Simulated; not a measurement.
**Single-point calculation of Zr$_{15}$O$_{32}$ (charge −2) (part 1 of 3)**

Zr$_{15}$O$_{32}$ (defect cell, 47 atoms in the cell, total charge −2), computed with DFT PBE, scalar-relativistic, plane waves, PAW, spin-polarised.

The structure derives from a Materials Project entry.

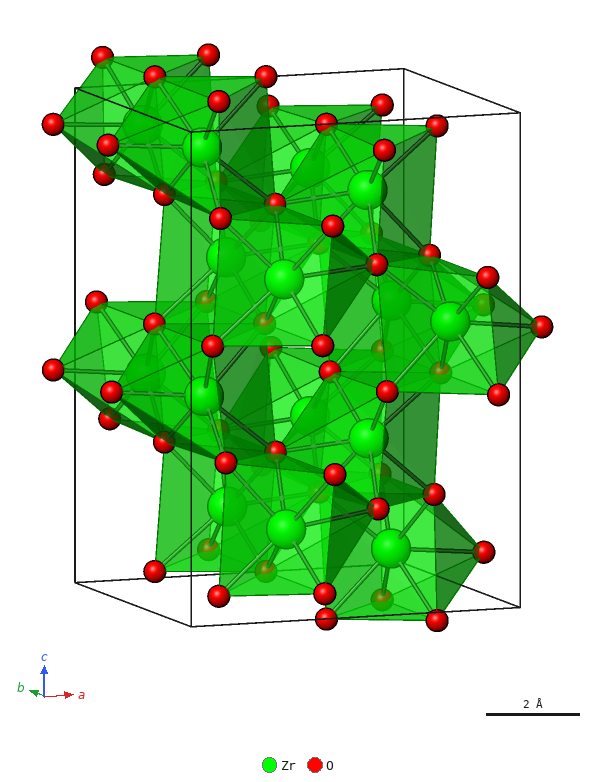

Fig. 1: The input geometry (polyhedral view of the cell of the calculation, seen slightly off an axis; polyhedra are completed across the faces of the cell). An atom can appear more than once, as a periodic image.

## Input
```yaml
crystal:
  lattice:
    - [7.666092, 0.0, 0.0]
    - [0.0, 6.895578, 0.0]
    - [0.0, 0.0, 10.851681]
  atoms:
    - { symbol: Zr, position: [0.8312325254, 0.1251093373, 0.5735945256] }
    - { symbol: Zr, position: [0.8281259376, 0.6251414407, 0.0701643315] }
    - { symbol: Zr, position: [0.8299117035, 0.6251292152, 0.5712747777] }
    - { symbol: Zr, position: [0.3325811196, 0.1251388565, 0.1729904759] }
    - { symbol: Zr, position: [0.3266576881, 0.1250947269, 0.6787473893] }
    - { symbol: Zr, position: [0.3300840952, 0.6251304842, 0.1743869963] }
    - { symbol: Zr, position: [0.326832701, 0.6251198889, 0.6785342547] }
    - { symbol: Zr, position: [0.6710684014, 0.3733435108, 0.3215206842] }
    - { symbol: Zr, position: [0.6692938936, 0.3778672214, 0.8232770816] }
    - { symbol: Zr, position: [0.6710534971, 0.8768362694, 0.3214892874] }
    - { symbol: Zr, position: [0.6692969976, 0.8723280065, 0.8232467083] }
    - { symbol: Zr, position: [0.1710156925, 0.3741592745, 0.4264990207] }
    - { symbol: Zr, position: [0.1634390221, 0.3696599673, 0.9295677015] }
    - { symbol: Zr, position: [0.1709696761, 0.8761050684, 0.4265101966] }
    - { symbol: Zr, position: [0.1634714351, 0.8806060274, 0.929572854] }
    - { symbol: O, position: [0.1280849891, 0.1251184501, 0.0456041809], spin: 0.13 }
    - { symbol: O, position: [0.1095720948, 0.1251060991, 0.5518433981] }
    - { symbol: O, position: [0.1103104898, 0.6251552192, 0.0516745132] }
    - { symbol: O, position: [0.1095822812, 0.6250933255, 0.5519320664] }
    - { symbol: O, position: [0.3606527154, 0.3784571694, 0.0641481239] }
    - { symbol: O, position: [0.3556379056, 0.3751241188, 0.565516362] }
    - { symbol: O, position: [0.3606936061, 0.8718109769, 0.0641441313] }
    - { symbol: O, position: [0.3555887987, 0.8750816177, 0.565517409] }
    - { symbol: O, position: [0.8769173777, 0.3934267533, 0.1983590302], spin: 0.56 }
    - { symbol: O, position: [0.8569476199, 0.3759240955, 0.6840392437] }
    - { symbol: O, position: [0.8767576789, 0.8571185373, 0.1982364948], spin: 0.56 }
    - { symbol: O, position: [0.8569803462, 0.8743061685, 0.6840481166] }
    - { symbol: O, position: [0.6123206695, 0.12521231, 0.2033395269], spin: 0.35 }
    - { symbol: O, position: [0.6084134447, 0.1250813594, 0.6971177794], spin: 0.1 }
    - { symbol: O, position: [0.6096993643, 0.6251745989, 0.1928520793] }
    - { symbol: O, position: [0.6082928712, 0.625155584, 0.6957621044] }
    - { symbol: O, position: [0.3909566268, 0.3795761251, 0.3038699411] }
    - { symbol: O, position: [0.3869529914, 0.3723766508, 0.805700201] }
    - { symbol: O, position: [0.3909008014, 0.8707277215, 0.3038793425] }
    - { symbol: O, position: [0.3869648083, 0.877844427, 0.8057223103] }
    - { symbol: O, position: [0.149971124, 0.1251267405, 0.3143680701] }
    - { symbol: O, position: [0.133435851, 0.1251110563, 0.8088792701] }
    - { symbol: O, position: [0.1395088487, 0.6251359684, 0.3121041371], spin: 0.11 }
    - { symbol: O, position: [0.1397751449, 0.6251051644, 0.8126843243], spin: 0.06 }
    - { symbol: O, position: [0.6403844816, 0.1251370406, 0.4394395923], spin: 0.05 }
    - { symbol: O, position: [0.6313365958, 0.1250990517, 0.9274882942], spin: 0.63 }
    - { symbol: O, position: [0.6435032816, 0.6251260333, 0.4347228449] }
    - { symbol: O, position: [0.6320225426, 0.6251075503, 0.935381475], spin: 0.1 }
    - { symbol: O, position: [0.8905544396, 0.3740486271, 0.445351894], spin: 0.05 }
    - { symbol: O, position: [0.884875119, 0.389057205, 0.9433681113], spin: 0.27 }
    - { symbol: O, position: [0.8905388663, 0.8761718089, 0.445294985], spin: 0.05 }
    - { symbol: O, position: [0.884882595, 0.8611631775, 0.943306937], spin: 0.27 }
magnetization:
  spin_polarized: true
total_charge: -2
basis:
  ecutwfc: 420
  fft_grid_basis: typed
kpoints:
  mp_grid: { grid: [2, 2, 1] }
hamiltonian:
  xc: pbe
  pseudopotentials: { kind: paw }
scf:
  occupations: { method: gaussian, width: 0.05 }
output:
  forces: true
  stress: false
  eigenvalues: true
  bader: true
  write_density: true
  volumetric_format: npy
  populations: true
```

Machine: 4 threads of Intel Xeon (Sapphire Rapids), 32 GiB of memory available, shared host.

Launch command:
```bash
dft run input.yaml --threads 4 --pin off --max-ram 10240MiB --backend cpu --events-out ev --progress --plain --runs-dir out
```

## Output
```
Engine: dft, x86_64-unknown-linux-gnu
Pseudopotentials: kind: paw
Pseudopotential: Zr, paw, valence charge 12, recommended cutoff 420 eV (normal), Zr.paw
Pseudopotential: O, paw, valence charge 6, recommended cutoff 420 eV (normal), O.paw
Functional definition: PBE
  parameter kappa = 0.804
  parameter beta = 0.06672455060314922
  exchange = pbe_x(kappa = kappa, mu = beta*pi^2/3)
  correlation = pbe_c(beta = beta)
Crystal: 47 atoms, lattice volume = 573.643 Å³
Basis set: ecut = 420 eV, 11187 PW (Γ), exchange–correlation on 108×96×150 points (8 copies of the dense FFT grid, shifted against one another)
Bands: 236, of which v1, the nominal top of the filled ones, is band 187 counted from 1 (186 counted from 0)
Symmetry: 1 space group operations
Space group: P1 (ITA 1), of the structure as read, at distance tolerance 8.3e-5 Å
Magnetic group: BNS 1.1 (UNI 1), of the structure as read, at distance tolerance 8.3e-5 Å
k-points: 4
Non-local potential: Zr, projectors of the file, l = 0: 3, l = 1: 2, l = 2: 2, l = 3: 2
Non-local potential: O, projectors of the file, l = 0: 2, l = 1: 2, l = 2: 1
PAW form: soft (Blöchl's): semilocal exchange-correlation on the pseudo side does not see the compensation charge
PAW one-centre angular grid: Zr, 590 points (default); XC on 64 Gauss nodes
PAW one-centre angular grid: O, 110 points (default); XC on 64 Gauss nodes
Initial density: superposition of atomic densities (chi_scale 0.1, normalization cell, long waves kept (reshape's long-wave potential 0.52 eV rms))
Starting moments: Σ|m| = 3.29 μB on 14 of 47 sites
Initial wavefunctions: pseudopotential atomic-orbital guess
Functional: x = pbe(κ = 0.804, μ = 0.2195149727645171), c = pbe(β = 0.06672455060314922)
SCF iter   1: F=—  HF=-80946.029170 eV  |F-HF|=—  |Δ(HF+E_count)|=         —  Δρ=3.42e-2 (↑3.32e-2 ↓3.42e-2)  dr2=3.62e1  dr2_m=3.23e-1  M=2.000 μB ∫|m|=2.505 μB  β_m=0.30  ethr=3.10e-3  ⟨swp⟩=5.8  Hψ=7031  notcnv=0  defer=78
Mixer restart at iter 1: flushing history
preconditioner: auto → Resta (q_TF=auto, 2.541 Å⁻¹)  ε∞=6.2  [insulator: Δε(μ)=0.113 eV  Ē_g=10.816 eV  σ=0.050 eV  W_gap=0.88  n_scr=158 (ndim 8)  ℏωp=24.7 eV  f_vac=0.007  D(μ)=2.32/eV (n_scr^D=4)  ε∞_Penn≈6.2]
spin=Collinear: Resta preconditioning applied to the charge; magnetization (m = ρ↑ − ρ↓) channel mixes plain (no charge-response kernel on spin).
SCF iter   2: F=—  HF=-80944.062271 eV  |F-HF|=—  |Δ(HF+E_count)|=    1.97e0  Δρ=2.21e-2 (↑1.86e-2 ↓2.21e-2)  dr2=1.19e1  dr2_m=2.12e-1  M=2.000 μB ∫|m|=2.427 μB  β_m=0.45  ethr=3.10e-3  ⟨swp⟩=2.0  Hψ=2882  notcnv=0  defer=330
SCF iter   3: F=—  HF=-80959.102225 eV  |F-HF|=—  |Δ(HF+E_count)|=    1.50e1  Δρ=1.19e-2 (↑1.01e-2 ↓1.19e-2)  dr2=2.99e0  dr2_m=5.11e-2  M=2.000 μB ∫|m|=2.339 μB  β_m=0.71  ethr=3.10e-3  ⟨swp⟩=2.4  Hψ=2357  notcnv=0  defer=322
SCF iter   4: F=—  HF=-80964.068786 eV  |F-HF|=—  |Δ(HF+E_count)|=    4.97e0  Δρ=4.02e-3 (↑3.87e-3 ↓4.02e-3)  dr2=2.94e-1  dr2_m=1.12e-3  M=2.000 μB ∫|m|=2.295 μB  β_m=0.86  ethr=8.00e-4  ⟨swp⟩=2.0  Hψ=3000  notcnv=0  defer=322
SCF iter   5: F=—  HF=-80964.203165 eV  |F-HF|=—  |Δ(HF+E_count)|=   1.34e-1  Δρ=2.75e-3 (↑2.75e-3 ↓2.74e-3)  dr2=1.51e-1  dr2_m=9.26e-4  M=2.000 μB ∫|m|=2.297 μB  β_m=0.75  ethr=7.87e-5  ⟨swp⟩=2.4  Hψ=3181  notcnv=0  defer=328
SCF iter   6: F=—  HF=-80964.180553 eV  |F-HF|=—  |Δ(HF+E_count)|=   2.26e-2  Δρ=9.08e-4 (↑7.42e-4 ↓9.08e-4)  dr2=1.23e-2  dr2_m=8.32e-4  M=2.000 μB ∫|m|=2.295 μB  β_m=0.87  ethr=4.03e-5  ⟨swp⟩=2.0  Hψ=2998  notcnv=0  defer=328
SCF iter   7: F=—  HF=-80964.194525 eV  |F-HF|=—  |Δ(HF+E_count)|=   1.40e-2  Δρ=4.84e-4 (↑4.67e-4 ↓4.84e-4)  dr2=4.72e-3  dr2_m=3.13e-5  M=2.000 μB ∫|m|=2.295 μB  β_m=0.80  ethr=3.29e-6  ⟨swp⟩=2.0  Hψ=2808  notcnv=0  defer=328
SCF iter   8: F=—  HF=-80964.196121 eV  |F-HF|=—  |Δ(HF+E_count)|=   1.60e-3  Δρ=2.06e-4 (↑1.38e-4 ↓2.06e-4)  dr2=5.07e-4  dr2_m=4.94e-5  M=2.000 μB ∫|m|=2.295 μB  β_m=0.82  ethr=1.26e-6  ⟨swp⟩=2.0  Hψ=2886  notcnv=0  defer=328
SCF iter   9: F=—  HF=-80964.196327 eV  |F-HF|=—  |Δ(HF+E_count)|=   2.06e-4  Δρ=1.00e-4 (↑7.84e-5 ↓1.00e-4)  dr2=1.32e-4  dr2_m=1.16e-5  M=2.000 μB ∫|m|=2.295 μB  β_m=0.91  ethr=1.36e-7  ⟨swp⟩=2.0  Hψ=2870  notcnv=0  defer=328
SCF iter  10: F=—  HF=-80964.196385 eV  |F-HF|=—  |Δ(HF+E_count)|=   5.88e-5  Δρ=6.43e-5 (↑6.43e-5 ↓6.36e-5)  dr2=7.27e-5  dr2_m=6.86e-7  M=2.000 μB ∫|m|=2.295 μB  β_m=0.79  ethr=3.52e-8  ⟨swp⟩=2.0  Hψ=2904  notcnv=0  defer=328
SCF iter  11: F=—  HF=-80964.196072 eV  |F-HF|=—  |Δ(HF+E_count)|=   3.13e-4  Δρ=2.66e-5 (↑1.58e-5 ↓2.66e-5)  dr2=7.47e-6  dr2_m=7.84e-7  M=2.000 μB ∫|m|=2.295 μB  β_m=0.84  ethr=1.94e-8  ⟨swp⟩=2.0  Hψ=3083  notcnv=0  defer=328
SCF iter  12: F=—  HF=-80964.196078 eV  |F-HF|=—  |Δ(HF+E_count)|=   5.96e-6  Δρ=1.36e-5 (↑8.91e-6 ↓1.36e-5)  dr2=1.61e-6  dr2_m=2.66e-7  M=2.000 μB ∫|m|=2.295 μB  β_m=0.89  ethr=2.00e-9  ⟨swp⟩=2.0  Hψ=2771  notcnv=0  defer=328
SCF iter  13: F=—  HF=-80964.196078 eV  |F-HF|=—  |Δ(HF+E_count)|=   5.83e-7  Δρ=4.05e-6 (↑3.61e-6 ↓4.05e-6)  dr2=3.04e-7  dr2_m=8.08e-9  M=2.000 μB ∫|m|=2.295 μB  β_m=0.93  ethr=4.31e-10  ⟨swp⟩=2.0  Hψ=2904  notcnv=0  defer=328
SCF iter  14: F=—  HF=-80964.196079 eV  |F-HF|=—  |Δ(HF+E_count)|=   9.41e-8  Δρ=3.91e-6 (↑3.29e-6 ↓3.91e-6)  dr2=2.31e-7  dr2_m=7.01e-9  M=2.000 μB ∫|m|=2.295 μB  β_m=0.78  ethr=8.14e-11  ⟨swp⟩=2.0  Hψ=2905  notcnv=0  defer=328
SCF iter  15: F=—  HF=-80964.196079 eV  |F-HF|=—  |Δ(HF+E_count)|=  1.46e-11  Δρ=1.29e-6 (↑7.30e-7 ↓1.29e-6)  dr2=2.35e-8  dr2_m=1.79e-9  M=2.000 μB ∫|m|=2.295 μB  β_m=0.89  ethr=6.17e-11  ⟨swp⟩=2.0  Hψ=2899  notcnv=0  defer=328
SCF iter  16: F=-80964.196079 eV  HF=-80964.196079 eV  |F-HF|=1.59e-8  |Δ(HF+E_count)|=   1.00e-8  Δρ=1.37e-6 (↑6.76e-7 ↓1.37e-6)  dr2=2.31e-8  dr2_m=1.53e-9  M=2.000 μB ∫|m|=2.295 μB  ethr=6.28e-12  ⟨swp⟩=10.4  Hψ=8239  notcnv=0
SCF 1 converged in 16 iterations: F = -80964.196079 eV  dr2 = 2.31e-8
  greatest PAW one-centre occupation: 0.995 electrons in one spin orbital (limit 2), on the Zr atom at site 10 (counted from 0), in its partial waves of l = 0
```

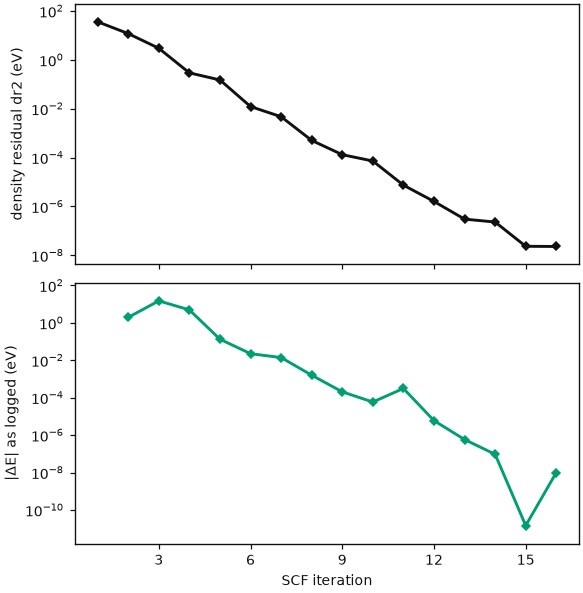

Fig. 2: Convergence of the self-consistent field: density residual dr2 and size of the energy change against the SCF iteration. The residual falls at every step.

```
SCF converged after 16 iterations
Magnetization: 2.0000 μB (188.0000 up, 186.0000 down)
Absolute magnetization: 2.2964 μB (∫|ρ↑−ρ↓|, with the PAW one-centre terms)
Spin contamination: 0.0145 ħ² per cell (⟨S²⟩ above its minimum at these occupations)
Per-site moments (μB) at R_I (Å): [(0.0011775477266291693, 0.8513817499188491), (-0.012219483776585051, 0.8651994688639553), (-3.644281086645435e-5, 0.8491785695940604), (0.00047903023483872006, 0.8567155618901234), (-0.00017855097079992453, 0.8441938357897133), (-0.0003028896669488823, 0.862099713765445), (0.00047834865669082874, 0.8429118576012214), (-0.00812830732598732, 0.8549508425619139), (-0.008040297052292584, 0.8606018749514368), (-0.008130656588366978, 0.8547966650535546), (-0.008037776548666593, 0.8605399007337433), (0.00011531994583428937, 0.8532864106043191), (-0.000789648761588151, 0.867450636576335), (0.00011653166915757583, 0.8532472109305566), (-0.0007923890182274816, 0.8674413057498561), (0.022643670795932866, 0.8621690553934874), (0.0011037057304003214, 0.8855517428131667), (0.013585890347537105, 0.885850179044546), (0.0004514863478687088, 0.8886202036442952), (0.004972266148212965, 0.8632239519004347), (0.0013299436094523938, 0.8532864106043191), (0.004971580373714112, 0.8632652531381126), (0.0013284351358882692, 0.8532472109305566), (0.3840540813423363, 0.8549508425619139), (0.004416574605284801, 0.8606018749514368), (0.38400487603657424, 0.8547966650535546), (0.004419525626580681, 0.8605399007337433), (0.1914531295286777, 0.8949808328926314), (0.0354526058066288, 0.8947724484662664), (0.008414368803265083, 0.8824433541920045), (0.0020309471596038978, 0.893385694105765), (0.00941113942865014, 0.8861679783873794), (0.011550422144789088, 0.8964322833001306), (0.009381528802451128, 0.8861466074230556), (0.011538243875140379, 0.8963855356845507), (0.0024765037195717404, 0.8567155618901234), (0.0018226758923318997, 0.8441938357897133), (0.019922915596098725, 0.862099713765445), (0.009777317326676865, 0.8429118576012214), (0.007439545733624482, 0.8513817499188491), (0.4519691549116636, 0.8654167437653032), (0.0015269292765961906, 0.8491785695940604), (0.006888780216830953, 0.8651994688639553), (0.01389923426544608, 0.8882556082184916), (0.13429290499543356, 0.8687567451324946), (0.013885859634418254, 0.888182439951736), (0.13448155217268762, 0.8686796694903247)]
Free energy (F): -80964.196079 eV
Harris-Foulkes:  -80964.196079 eV  (|F-HF|=1.59e-8)
Internal energy: -80964.191464 eV  (E = F + TS)
E sigma→0 (E₀):  -80964.193771 eV
Entropy (-TS):   -0.004615 eV (-0.098 meV/atom)
Fermi energy:    9.870026 eV
```

The run behind this (47 atoms in its input) took 2 min of wall time on 4 threads of Intel Xeon Platinum 8488C (Sapphire Rapids). The machine was shared with other jobs. The program was a development build.
